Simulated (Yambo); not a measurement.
System: zincblende InP, space group F-43m, 2 atoms in the primitive cell; cubic a = 5.861 Å. Starting point: PBE, PseudoDojo 0.4 SR PBE stringent, no spin polarisation, no spin-orbit coupling, 4×4×4 k mesh, 1116 eV cutoff, fixed occupations (Yambo 5.3.0). Many-body step: GW with frequency dependence of W plasmon pole, bands in the response 163, bands in the self-energy 163, cutoff of the response matrix 6 Ry and cutoff of exchange and Vxc 82 Ry.

In PBE the smallest gap over these k points is 0.71 eV, with direct gaps of 0.71 eV at Γ, 2.47 eV at L and 4.08 eV at X.

**What does GW give?**

Over the k points that were corrected, the smallest gap goes from 0.71 eV in PBE (direct at Γ) to 1.50 eV in GW (direct at Γ), a change of +0.79 eV (+111 %). Counted from the valence top, the lowest empty level moves by +0.79 eV at Γ, +0.74 eV at L and +0.43 eV at X; over the 8 points that were corrected the shifts run from +0.43 to +0.79 eV: a spread of 0.36 eV on a mean of 0.65 eV, so one scissor shift doesn't describe this level. The top filled level also moves against the valence top, by −0.22 eV at W. The quasiparticle weight (renormalisation factor) lies between 0.78 and 0.82 for the top filled and first empty levels.

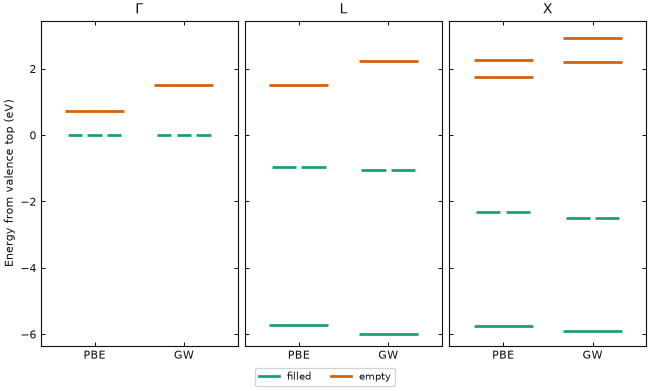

Levels at Γ, L and X in PBE and in GW, each set counted from its own valence top. Only the states that were corrected are drawn, so degenerate partners can be missing.

```
k point  PBE direct gap (eV)  GW direct gap (eV)
      Γ                 0.71                1.50
      L                 2.47                3.29
      X                 4.08                4.70
```

The k mesh is coarse (spacing up to 0.46 Å⁻¹), so the values aren't converged. The screening block or the number of bands is too small for a converged GW gap. Between passes the levels were reset to the linearisation about the Kohn-Sham level, since this version mixes two points of expansion; the levels printed in its table differ. Spin-orbit coupling is left out, which matters for In. Bands, cutoffs and mesh are finite, so these values aren't at the basis limit.

The Yambo run behind this (2 atoms in its input) took 16 min on one thread of Arm Neoverse V2. The host was shared with other jobs, which can slow a run. The ground-state run before it isn't counted.
